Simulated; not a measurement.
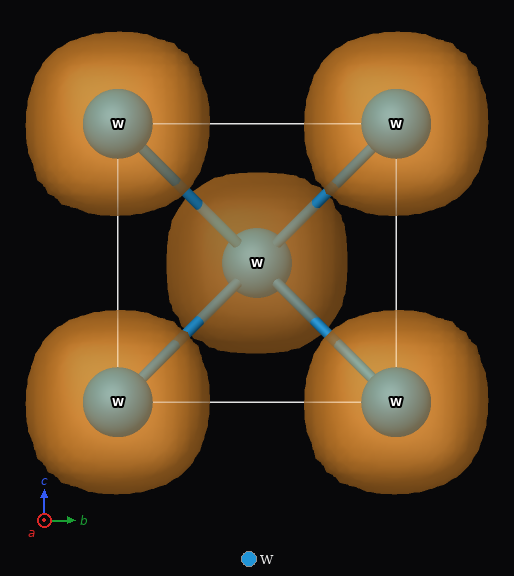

W. Isosurface of the valence charge density (pseudo) at 0.5 e/Å³ (orange), seen along the a axis. Sticks mark near contacts.

Space group Im-3m.

Theory: Kohn-Sham DFT of a periodic cell, r2SCAN with rVV10, built-in PAW.

Core electrons are frozen (PAW), and the valence fields are smoothed inside the atomic spheres.

**How is the density connected at this value?**

At this value the density breaks into separate islands; it holds about 75 % of the electrons treated as valence (semicore included). It bridges none of the near contacts. It is pinched off along the shortest W–W (2.74 Å) contacts. On the grid the lowest density along these lines, outside the cores, is 0.41 e/Å³ (W–W, 2.74 Å).

**Does the calculation make it a metal, or give it a gap?**

It is gapless in this calculation (a metal or semimetal).

Run time: the run behind this took 2 s of wall time on 2 threads of Arm Neoverse V1, with a peak memory of 0.34 GiB. The host was shared with other jobs. The program was a development build.
